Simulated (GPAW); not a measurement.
Computed F K edges (GPAW, LDA, full core hole (charged cell), supercells with 6.3 to 7.1 Å between holes, Gaussian full width 0.9 eV up to 4 eV, rising linearly to 3.5 eV at 25 eV) of these absorbers are given in random order:
A. KCaF3 (Pm-3m): 2 Ca at 2.24 Å (linear, site symmetry 4/mmm)
B. Ca2NF (R-3m): 6 Ca at 2.63 Å (octahedral, site symmetry -3m)

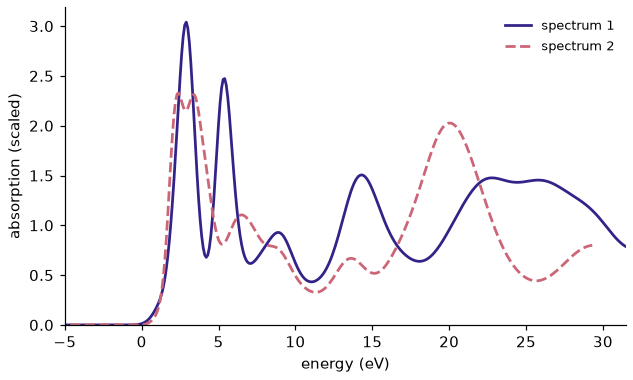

Energy from 679.6 eV of photon energy (total-energy differences plus the lowest empty eigenvalue of the charged cell, less 9.9 eV, the free-atom term for the hole's spin); mean of 1 over the first 20 eV. In the free atom LDA prices this hole about 5 eV below PBE, which is itself good to a few eV.

**Question.** Which spectrum belongs to which crystal?

Spectrum 1 is A (rising edge 681.3 eV, maxima 2.9 eV (3.04) and 5.4 eV (2.47) above its zero). Spectrum 2 is B (rising edge 681.1 eV, maxima 2.0 eV (2.33) and 3.0 eV (2.31) above its zero). After the best relative shift (up to 4 eV allowed) the shapes differ by 51 % r.m.s. (of the curve's own r.m.s. level). Between 0 and 20 eV on the axis shown, they part most near 5.4 eV, where KCaF3 (Pm-3m) is higher by 1.6. The rising edges coincide within 0.3 eV.

 Lifetime broadening is put in by hand, and intensities beyond about 20 eV depend on it. Meshes are coarse enough for small ripples in KCaF3 (Pm-3m) and Ca2NF (R-3m). Some cells keep the holes under 6.5 Å apart, so shapes are probably not fully converged. The structures are entries of the Materials Project (computed), used as given.

Wall times in the study that this comes from, which may hold more runs than are used here (GPAW, LDA, cutoff 500 eV), on shared hosts:

| run | formula | atoms | k-mesh | spectrum's k-mesh | empty bands | core hole | hardware | wall time |
| --- | --- | --- | --- | --- | --- | --- | --- | --- |
| SCF | Ca2NF | 4 | 8×8×8 | – | – | – | 4 MPI ranks of Arm Neoverse V2 | 36 s |
| SCF | Ca2NF | 16 | 3×3×3 | – | – | – | 4 MPI ranks of Arm Neoverse V2 | 46 s |
| core-level spectrum | Ca2NF | 16 | 3×3×3 | 4×4×4 | 153 | FCH | 4 MPI ranks of Arm Neoverse V2 | 4.8 min |
| SCF | KCaF3 | 5 | 6×6×6 | – | – | – | 4 MPI ranks of Intel Xeon 6975P-C (Granite Rapids) | 8.5 s |
| SCF | KCaF3 | 10 | 4×4×4 | – | – | – | 4 MPI ranks of Intel Xeon 6975P-C (Granite Rapids) | 18 s |
| core-level spectrum | KCaF3 | 10 | 4×4×4 | 5×5×5 | 110 | FCH | 4 MPI ranks of Intel Xeon 6975P-C (Granite Rapids) | 47 s |

[Hosts, paths, dates, database ids (printed as entryN), source tags and the programs' standing remarks are cut or masked in the printed files.]
